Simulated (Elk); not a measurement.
Read the following structure.

```yaml
crystal:
  lattice:
    - [3.01600, -3.01600, 0.00000]
    - [3.01600, 3.01600, 0.00000]
    - [0.00000, 0.00000, 4.29879]
  atoms:
    - { symbol: O, position: [0.50000, 0.00000, 0.00000] }
    - { symbol: Co, position: [0.00000, 0.00000, 0.00000] }
    - { symbol: O, position: [0.00000, 0.00000, 0.50000] }
    - { symbol: O, position: [0.00000, 0.50000, 0.00000] }
    - { symbol: Co, position: [0.50000, 0.00000, 0.50000] }
    - { symbol: Co, position: [0.50000, 0.50000, 0.00000] }
    - { symbol: O, position: [0.50000, 0.50000, 0.50000] }
    - { symbol: Co, position: [0.00000, 0.50000, 0.50000] }
```

**Work out the structure from the coordinates.**

Its composition is CoO. Strictly the space group is I4/mmm (No. 139, within 0.01 Å). It is a distorted form of a face-centred cubic structure, space group Fm-3m (No. 225) within 0.25 Å: rock salt (NaCl type). Atoms per cell: 8 (4 Co, 4 O). The coordination shell of O holds six Co in an octahedral arrangement at 2.13 to 2.15 Å. Co bonds to six O in an octahedral arrangement at 2.13 to 2.15 Å. The bonds build a three-dimensional framework.

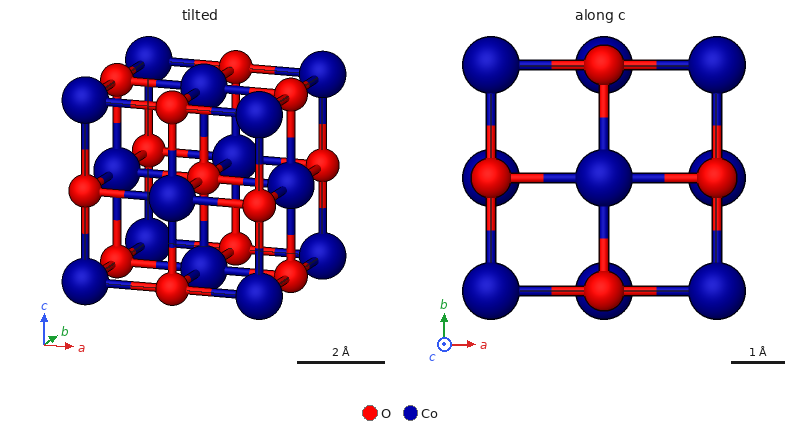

Shown here is a ball-and-stick view of the crystal, taken slightly off an axis and along the c axis. The edges of the drawn cell (a repeat of the simulation cell) are marked. Colours: cobalt blue, oxygen red.

It goes back to a structure as deposited in the Crystallography Open Database. The cell was then strained or its atoms displaced on purpose. It went into a calculation with Elk.

The Elk run behind this (2 atoms in its input) needed 8.8 min of wall time on one thread of Arm Neoverse N1. Command: `OMP_NUM_THREADS=1 elk`. The host was shared, so the time is rough.
